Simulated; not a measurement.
# Vibrational modes of CdS

Hawleyite (CdS) in the cubic space group F4̄3m, a = 5.760 Å. The arrows show how the atoms move in one of the vibrations at the zone centre; half a period later all arrows turn round. Modes computed with LDA from force constants that density-functional perturbation theory gave on 4 × 4 × 4 wavevectors (a plane-wave cutoff of 1388 eV and 12 × 12 × 12 k-points).

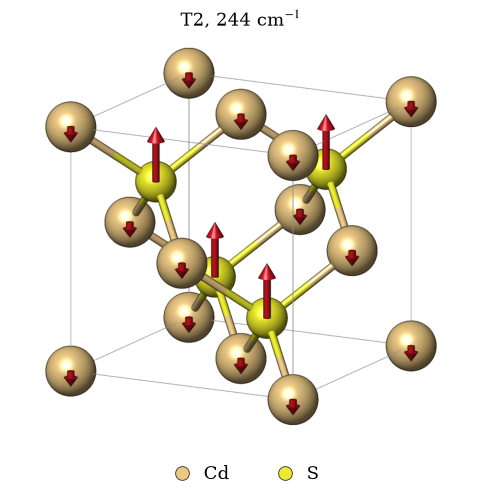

The T2 mode at 244 cm⁻¹ is threefold, so the motion can also point elsewhere; in it the S and Cd atoms move against each other, S 3.5 times as far as Cd, the inverse of their mass ratio. The electric field that a polar vibration sets up near the zone centre splits off a longitudinal mode at a higher frequency, which isn't drawn here.

Run time: 43 min on 4 threads of Arm Neoverse V1, shared host (DFPT phonons, LDA, CdS, 2 atoms, k-mesh 12×12×12, cutoff 1387.8 eV, q-mesh 4×4×4).
